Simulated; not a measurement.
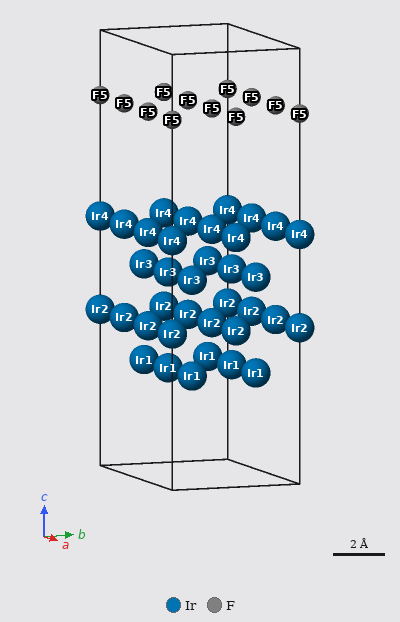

**Figure 1.** The input geometry (ball-and-stick view of the 3 × 2 repeat of the cell, with the vacuum cut short, seen slightly off an axis; atoms are numbered from 1 in the order of the input). An atom can appear more than once, as a periodic image.

## Single-point calculation, with input and output: Ir₄F (part 1 of 2)

- system: Ir₄F (slab, 5 atoms in the cell)
- method: DFT r2SCAN, scalar-relativistic, plane waves, PAW, no spin polarisation

The structure derives from an entry of the Crystallography Open Database. It belongs to a series of runs on one base structure; here: F lifted by +3.00 A from its best place. Figures and captions count atoms from 1; the log counts them from 0 in places.

**Input**
```yaml
crystal:
  lattice:
    - [2.7182807111, 0.0, 0.0]
    - [0.0, 2.7182807111, 0.0]
    - [0.0, 0.0, 24.766344172]
  atoms:
    - { symbol: Ir, position: [0.5, 0.5, 0.3432076991] }
    - { symbol: Ir, position: [0.0, 0.0, 0.4208176488] }
    - { symbol: Ir, position: [0.5, 0.5, 0.4989389497] }
    - { symbol: Ir, position: [0.0, 0.0, 0.5725799416] }
    - { symbol: F, position: [0.0, 0.0, 0.7691334449] }
basis:
  ecutwfc: 500
kpoints:
  mp_grid: { grid: [11, 11, 1] }
hamiltonian:
  xc: r2scan
scf:
  occupations: { method: gaussian, width: 0.1 }
output:
  forces: true
  stress: true
  eigenvalues: true
  write_density: true
  write_potential: true
  elf: true
  volumetric_format: npy
efield:
  axis: 3
  dipole_correction: true
  ramp_width: 0.04
```

Command:
```bash
dft run input.yaml --threads 2 --pin off --max-ram 5120MiB --backend cpu --events-out ev --progress --plain --runs-dir out
```

**Output**
```
Engine: dft, x86_64-unknown-linux-gnu
Pseudopotentials: kind: paw
Pseudopotential: Ir, paw, valence charge 17, recommended cutoff 500 eV (meta_gga), Ir.paw
Pseudopotential: F, paw, valence charge 7, recommended cutoff 500 eV (meta_gga), F.paw
Functional definition: r2SCAN
  parameter k0 = 0.174
  parameter k1 = 0.065
  parameter a1 = 4.9479
  exchange = r2scan_x(k0 = k0, k1 = k1, a1 = a1)
  correlation = r2scan_c
Crystal: 5 atoms, lattice volume = 183.000 Å³
Basis set: ecut = 500 eV, 4519 PW (Γ), exchange–correlation on 80×80×768 points (64 copies of the dense FFT grid, shifted against one another)
Bands: 45, of which v1, the nominal top of the filled ones, is band 38 counted from 1 (37 counted from 0)
Symmetry: 8 space group operations
Space group: P4mm (ITA 99), of the structure as read, at distance tolerance 5.7e-5 Å
k-points: 21 of 121
Non-local potential: Ir, projectors of the file, l = 0: 3, l = 1: 2, l = 2: 2, l = 3: 1
Non-local potential: F, projectors of the file, l = 0: 2, l = 1: 2, l = 2: 1
PAW form: soft (Blöchl's): semilocal exchange-correlation on the pseudo side does not see the compensation charge
PAW frozen core: Ir, regenerated for the run's functional (the file was generated under x = pbe(κ = 0.804, μ = 0.2195149727645171), c = pbe(β = 0.06672455060314922))
PAW frozen core: F, regenerated for the run's functional (the file was generated under x = pbe(κ = 0.804, μ = 0.2195149727645171), c = pbe(β = 0.06672455060314922))
PAW one-centre angular grid: Ir, 590 points (default); XC on 160 Gauss nodes
PAW one-centre angular grid: F, 302 points (default); XC on 160 Gauss nodes
Initial density: superposition of atomic densities (neutral atoms: chi_scale 0, normalization atom), corrected by the library's trained network
Initial wavefunctions: pseudopotential atomic-orbital guess
Functional: x = r2scan, c = r2scan; τ floored in thin density (d = 2e-4 eV/Å³)
SCF iter   1: F=—  HF=-48602.766130 eV  |F-HF|=—  |Δ(HF+E_count)|=         —  Δρ=6.30e-2  dr2=5.23e1  dr2_τ=4.14e-1  ethr=1.77e-3  p=0.004 e·Å  D=3.84e-3 V/Å  ΔV_dip=-0.10 eV  dr2_dipole=2.92e1  V_vac-E_F(+/−)=5.54/5.64 eV  ⟨swp⟩=8.2  Hψ=4107  notcnv=0
efield: sawtooth ramp at fractional position 0.0362 (placed from the atoms, in the widest stretch of the axis that holds none; the zero of the levels goes with the place), width 0.0400; the density the first Hamiltonian is built on has a dipole p = 0.004 e·Å; the dipole correction subtracts the counter field D = 3.84e-3 V/Å, which shifts the + side's vacuum level by -0.10 eV against the − side's; the planar-averaged density in the ramp window peaks in size at 5.1e-5 e/Å³
preconditioner: auto → LDOS  [metal: Δε(μ)=0.024 eV  Ē_g=7.681 eV  σ=0.100 eV  W_gap=0.13  n_scr=30 (ndim 8)  ℏωp=18.0 eV  f_vac=0.552  D(μ)=5.28/eV (n_scr^D=18)  β→1.0]
SCF iter   2: F=—  HF=-49079.546498 eV  |F-HF|=—  |Δ(HF+E_count)|=    4.77e2  Δρ=4.80e-1  dr2=3.00e3  dr2_τ=2.35e1  ethr=1.77e-3  p=-3.049 e·Å  D=-3.01e0 V/Å  ΔV_dip=74.67 eV  dr2_dipole=1.70e3  V_vac-E_F(+/−)=78.39/3.72 eV  ⟨swp⟩=10.8  Hψ=3998  notcnv=0  defer=84  recentre
SCF iter   3: F=—  HF=-48604.311472 eV  |F-HF|=—  |Δ(HF+E_count)|=    4.75e2  Δρ=3.00e-1  dr2=1.30e3  dr2_τ=1.03e1  ethr=1.77e-3  p=-0.323 e·Å  D=-3.19e-1 V/Å  ΔV_dip=7.90 eV  dr2_dipole=7.76e2  V_vac-E_F(+/−)=12.43/4.53 eV  ⟨swp⟩=4.6  Hψ=2174  notcnv=0  defer=37
SCF iter   4: F=—  HF=-48601.108358 eV  |F-HF|=—  |Δ(HF+E_count)|=    3.20e0  Δρ=5.75e-2  dr2=4.80e1  dr2_τ=3.60e-1  ethr=1.77e-3  p=-0.059 e·Å  D=-5.86e-2 V/Å  ΔV_dip=1.45 eV  dr2_dipole=2.77e1  V_vac-E_F(+/−)=7.13/5.68 eV  ⟨swp⟩=3.3  Hψ=1836  notcnv=0  defer=31
SCF iter   5: F=—  HF=-48597.481508 eV  |F-HF|=—  |Δ(HF+E_count)|=    3.63e0  Δρ=5.44e-2  dr2=1.90e1  dr2_τ=2.63e-1  ethr=1.77e-3  p=-0.238 e·Å  D=-2.35e-1 V/Å  ΔV_dip=5.83 eV  dr2_dipole=1.17e1  V_vac-E_F(+/−)=11.28/5.45 eV  ⟨swp⟩=3.0  Hψ=1367  notcnv=1  defer=30
SCF iter   6: F=—  HF=-48598.417283 eV  |F-HF|=—  |Δ(HF+E_count)|=   9.36e-1  Δρ=5.33e-2  dr2=4.33e1  dr2_τ=4.18e-1  ethr=1.77e-3  p=-0.172 e·Å  D=-1.70e-1 V/Å  ΔV_dip=4.20 eV  dr2_dipole=2.53e1  V_vac-E_F(+/−)=9.90/5.70 eV  ⟨swp⟩=2.1  Hψ=1139  notcnv=0  defer=24
SCF iter   7: F=—  HF=-48597.410616 eV  |F-HF|=—  |Δ(HF+E_count)|=    1.01e0  Δρ=4.19e-2  dr2=9.86e0  dr2_τ=2.02e-1  ethr=1.77e-3  p=-0.237 e·Å  D=-2.35e-1 V/Å  ΔV_dip=5.81 eV  dr2_dipole=6.13e0  V_vac-E_F(+/−)=11.29/5.48 eV  ⟨swp⟩=1.4  Hψ=1151  notcnv=0  defer=25
SCF iter   8: F=—  HF=-48599.240195 eV  |F-HF|=—  |Δ(HF+E_count)|=    1.83e0  Δρ=1.88e-1  dr2=4.64e2  dr2_τ=3.60e0  ethr=1.77e-3  p=-0.283 e·Å  D=-2.80e-1 V/Å  ΔV_dip=6.93 eV  dr2_dipole=2.80e2  V_vac-E_F(+/−)=11.87/4.94 eV  ⟨swp⟩=1.8  Hψ=1155  notcnv=0  defer=23  recentre
SCF iter   9: F=—  HF=-48600.070868 eV  |F-HF|=—  |Δ(HF+E_count)|=   8.31e-1  Δρ=2.17e-1  dr2=6.34e2  dr2_τ=4.91e0  ethr=1.77e-3  p=-0.293 e·Å  D=-2.90e-1 V/Å  ΔV_dip=7.19 eV  dr2_dipole=3.82e2  V_vac-E_F(+/−)=11.99/4.81 eV  ⟨swp⟩=2.0  Hψ=1091  notcnv=0  defer=16
SCF iter  10: F=—  HF=-48599.485880 eV  |F-HF|=—  |Δ(HF+E_count)|=   5.85e-1  Δρ=1.97e-1  dr2=5.16e2  dr2_τ=3.61e0  ethr=1.77e-3  p=-0.290 e·Å  D=-2.87e-1 V/Å  ΔV_dip=7.10 eV  dr2_dipole=3.11e2  V_vac-E_F(+/−)=11.98/4.88 eV  ⟨swp⟩=2.1  Hψ=1028  notcnv=0  defer=14
SCF iter  11: F=—  HF=-48597.890301 eV  |F-HF|=—  |Δ(HF+E_count)|=    1.60e0  Δρ=5.59e-2  dr2=4.31e1  dr2_τ=4.38e-1  ethr=1.77e-3  p=-0.204 e·Å  D=-2.02e-1 V/Å  ΔV_dip=5.00 eV  dr2_dipole=2.48e1  V_vac-E_F(+/−)=10.67/5.68 eV  ⟨swp⟩=2.2  Hψ=1190  notcnv=0  defer=14
SCF iter  12: F=—  HF=-48598.861074 eV  |F-HF|=—  |Δ(HF+E_count)|=   9.71e-1  Δρ=1.69e-1  dr2=3.86e2  dr2_τ=3.41e0  ethr=1.77e-3  p=-0.286 e·Å  D=-2.82e-1 V/Å  ΔV_dip=7.00 eV  dr2_dipole=2.33e2  V_vac-E_F(+/−)=11.98/4.99 eV  ⟨swp⟩=3.0  Hψ=1201  notcnv=0  defer=19  recentre
SCF iter  13: F=—  HF=-48597.397021 eV  |F-HF|=—  |Δ(HF+E_count)|=    1.46e0  Δρ=2.96e-2  dr2=1.35e1  dr2_τ=7.86e-2  ethr=1.77e-3  p=-0.226 e·Å  D=-2.24e-1 V/Å  ΔV_dip=5.54 eV  dr2_dipole=7.49e0  V_vac-E_F(+/−)=11.15/5.61 eV  ⟨swp⟩=1.3  Hψ=1118  notcnv=0  defer=14
SCF iter  14: F=—  HF=-48597.354368 eV  |F-HF|=—  |Δ(HF+E_count)|=   4.27e-2  Δρ=2.76e-2  dr2=3.00e0  dr2_τ=3.85e-2  ethr=1.77e-3  p=-0.242 e·Å  D=-2.40e-1 V/Å  ΔV_dip=5.93 eV  dr2_dipole=1.89e0  V_vac-E_F(+/−)=11.44/5.51 eV  ⟨swp⟩=1.1  Hψ=1115  notcnv=0  defer=17
SCF iter  15: F=—  HF=-48597.331633 eV  |F-HF|=—  |Δ(HF+E_count)|=   2.27e-2  Δρ=1.49e-2  dr2=3.19e-1  dr2_τ=4.63e-3  ethr=1.77e-3  p=-0.236 e·Å  D=-2.33e-1 V/Å  ΔV_dip=5.78 eV  dr2_dipole=4.82e-2  V_vac-E_F(+/−)=11.34/5.56 eV  ⟨swp⟩=1.0  Hψ=917  notcnv=0  defer=17
SCF iter  16: F=—  HF=-48597.333025 eV  |F-HF|=—  |Δ(HF+E_count)|=   1.39e-3  Δρ=1.37e-2  dr2=1.01e0  dr2_τ=5.62e-3  ethr=4.25e-4  p=-0.234 e·Å  D=-2.32e-1 V/Å  ΔV_dip=5.74 eV  dr2_dipole=4.82e-1  V_vac-E_F(+/−)=11.33/5.59 eV  ⟨swp⟩=1.2  Hψ=1105  notcnv=0  defer=18  recentre
SCF iter  17: F=—  HF=-48597.330583 eV  |F-HF|=—  |Δ(HF+E_count)|=   2.44e-3  Δρ=1.33e-2  dr2=9.66e-1  dr2_τ=6.19e-3  ethr=4.25e-4  p=-0.234 e·Å  D=-2.31e-1 V/Å  ΔV_dip=5.73 eV  dr2_dipole=4.94e-1  V_vac-E_F(+/−)=11.34/5.61 eV  ⟨swp⟩=1.0  Hψ=930  notcnv=0  defer=18
SCF iter  18: F=—  HF=-48597.329621 eV  |F-HF|=—  |Δ(HF+E_count)|=   9.62e-4  Δρ=1.30e-2  dr2=1.19e0  dr2_τ=7.77e-3  ethr=4.25e-4  p=-0.233 e·Å  D=-2.30e-1 V/Å  ΔV_dip=5.71 eV  dr2_dipole=6.60e-1  V_vac-E_F(+/−)=11.33/5.63 eV  ⟨swp⟩=1.1  Hψ=920  notcnv=0  defer=18
SCF iter  19: F=—  HF=-48597.325025 eV  |F-HF|=—  |Δ(HF+E_count)|=   4.60e-3  Δρ=1.72e-2  dr2=6.85e-1  dr2_τ=9.46e-3  ethr=4.25e-4  p=-0.238 e·Å  D=-2.35e-1 V/Å  ΔV_dip=5.82 eV  dr2_dipole=3.61e-1  V_vac-E_F(+/−)=11.42/5.60 eV  ⟨swp⟩=1.1  Hψ=945  notcnv=0  defer=18
SCF iter  20: F=—  HF=-48597.327058 eV  |F-HF|=—  |Δ(HF+E_count)|=   2.03e-3  Δρ=1.98e-2  dr2=1.65e0  dr2_τ=2.11e-2  ethr=4.25e-4  p=-0.239 e·Å  D=-2.36e-1 V/Å  ΔV_dip=5.84 eV  dr2_dipole=8.96e-1  V_vac-E_F(+/−)=11.46/5.61 eV  ⟨swp⟩=1.2  Hψ=1108  notcnv=0  defer=18  recentre
SCF iter  21: F=—  HF=-48597.318841 eV  |F-HF|=—  |Δ(HF+E_count)|=   8.22e-3  Δρ=1.21e-2  dr2=6.22e-2  dr2_τ=6.82e-3  ethr=4.25e-4  p=-0.236 e·Å  D=-2.33e-1 V/Å  ΔV_dip=5.78 eV  dr2_dipole=2.40e-3  V_vac-E_F(+/−)=11.40/5.62 eV  ⟨swp⟩=1.2  Hψ=933  notcnv=0  defer=18
SCF iter  22: F=—  HF=-48597.317003 eV  |F-HF|=—  |Δ(HF+E_count)|=   1.84e-3  Δρ=1.35e-2  dr2=2.75e-1  dr2_τ=7.68e-3  ethr=8.30e-5  p=-0.237 e·Å  D=-2.34e-1 V/Å  ΔV_dip=5.80 eV  dr2_dipole=1.20e-1  V_vac-E_F(+/−)=11.42/5.62 eV  ⟨swp⟩=1.4  Hψ=967  notcnv=0  defer=18  recentre
SCF iter  23: F=—  HF=-48597.325746 eV  |F-HF|=—  |Δ(HF+E_count)|=   8.74e-3  Δρ=1.95e-2  dr2=1.83e0  dr2_τ=2.19e-2  ethr=8.30e-5  p=-0.241 e·Å  D=-2.38e-1 V/Å  ΔV_dip=5.89 eV  dr2_dipole=1.02e0  V_vac-E_F(+/−)=11.50/5.61 eV  ⟨swp⟩=1.1  Hψ=1079  notcnv=0  defer=17
SCF iter  24: F=—  HF=-48597.330280 eV  |F-HF|=—  |Δ(HF+E_count)|=   4.53e-3  Δρ=2.11e-2  dr2=3.55e0  dr2_τ=2.81e-2  ethr=8.30e-5  p=-0.244 e·Å  D=-2.41e-1 V/Å  ΔV_dip=5.98 eV  dr2_dipole=2.02e0  V_vac-E_F(+/−)=11.60/5.62 eV  ⟨swp⟩=1.1  Hψ=964  notcnv=0  defer=17
SCF iter  25: F=—  HF=-48597.306001 eV  |F-HF|=—  |Δ(HF+E_count)|=   2.43e-2  Δρ=6.55e-3  dr2=1.61e-1  dr2_τ=1.05e-3  ethr=8.30e-5  p=-0.246 e·Å  D=-2.43e-1 V/Å  ΔV_dip=6.01 eV  dr2_dipole=8.90e-2  V_vac-E_F(+/−)=11.62/5.61 eV  ⟨swp⟩=1.1  Hψ=930  notcnv=0  defer=17
SCF iter  26: F=—  HF=-48597.304267 eV  |F-HF|=—  |Δ(HF+E_count)|=   1.73e-3  Δρ=1.14e-3  dr2=1.45e-2  dr2_τ=2.05e-4  ethr=8.30e-5  p=-0.247 e·Å  D=-2.44e-1 V/Å  ΔV_dip=6.05 eV  dr2_dipole=7.89e-3  V_vac-E_F(+/−)=11.67/5.63 eV  ⟨swp⟩=1.5  Hψ=1090  notcnv=0  defer=17
SCF iter  27: F=—  HF=-48597.304226 eV  |F-HF|=—  |Δ(HF+E_count)|=   4.07e-5  Δρ=2.81e-4  dr2=4.40e-4  dr2_τ=7.90e-6  ethr=1.93e-5  p=-0.247 e·Å  D=-2.44e-1 V/Å  ΔV_dip=6.04 eV  dr2_dipole=2.41e-4  V_vac-E_F(+/−)=11.66/5.62 eV  ⟨swp⟩=1.6  Hψ=964  notcnv=0  defer=17
SCF iter  28: F=—  HF=-48597.304246 eV  |F-HF|=—  |Δ(HF+E_count)|=   2.04e-5  Δρ=1.33e-4  dr2=2.06e-4  dr2_τ=2.62e-6  ethr=5.87e-7  p=-0.247 e·Å  D=-2.44e-1 V/Å  ΔV_dip=6.04 eV  dr2_dipole=1.27e-4  V_vac-E_F(+/−)=11.66/5.62 eV  ⟨swp⟩=2.5  Hψ=1282  notcnv=0  defer=17
SCF iter  29: F=—  HF=-48597.304251 eV  |F-HF|=—  |Δ(HF+E_count)|=   4.59e-6  Δρ=7.14e-5  dr2=3.52e-5  dr2_τ=3.46e-7  ethr=2.74e-7  p=-0.246 e·Å  D=-2.44e-1 V/Å  ΔV_dip=6.04 eV  dr2_dipole=2.21e-5  V_vac-E_F(+/−)=11.65/5.62 eV  ⟨swp⟩=1.1  Hψ=922  notcnv=0  defer=17
SCF iter  30: F=—  HF=-48597.304226 eV  |F-HF|=—  |Δ(HF+E_count)|=   2.49e-5  Δρ=4.33e-5  dr2=4.56e-6  dr2_τ=4.01e-8  ethr=4.69e-8  p=-0.246 e·Å  D=-2.44e-1 V/Å  ΔV_dip=6.04 eV  dr2_dipole=2.47e-6  V_vac-E_F(+/−)=11.65/5.62 eV  ⟨swp⟩=1.4  Hψ=974  notcnv=0  defer=17
SCF iter  31: F=—  HF=-48597.304226 eV  |F-HF|=—  |Δ(HF+E_count)|=   8.83e-9  Δρ=9.31e-6  dr2=6.36e-7  dr2_τ=6.41e-9  ethr=6.08e-9  p=-0.246 e·Å  D=-2.44e-1 V/Å  ΔV_dip=6.04 eV  dr2_dipole=3.93e-7  V_vac-E_F(+/−)=11.65/5.62 eV  ⟨swp⟩=2.0  Hψ=1185  notcnv=0  defer=17
SCF iter  32: F=-48597.304226 eV  HF=-48597.304226 eV  |F-HF|=1.03e-8  |Δ(HF+E_count)|=   9.67e-9  Δρ=1.64e-6  dr2=1.11e-8  dr2_τ=7.91e-10  ethr=1.33e-10  p=-0.246 e·Å  D=-2.44e-1 V/Å  ΔV_dip=6.04 eV  dr2_dipole=2.76e-9  V_vac-E_F(+/−)=11.65/5.62 eV  ⟨swp⟩=19.9  Hψ=9350  notcnv=0
SCF 1 converged in 32 iterations: F = -48597.304226 eV  dr2 = 1.11e-8
  greatest PAW one-centre occupation: 1.001 electrons in one spin orbital (limit 2), on the Ir atom at site 3 (counted from 0), in its partial waves of l = 1
```

The r2SCAN single point behind this (5 atoms in its input) took 29 s on 2 threads of Intel Xeon Platinum 8375C (Ice Lake), with a peak memory of 0.78 GiB. The host was shared, and the program was a development build.
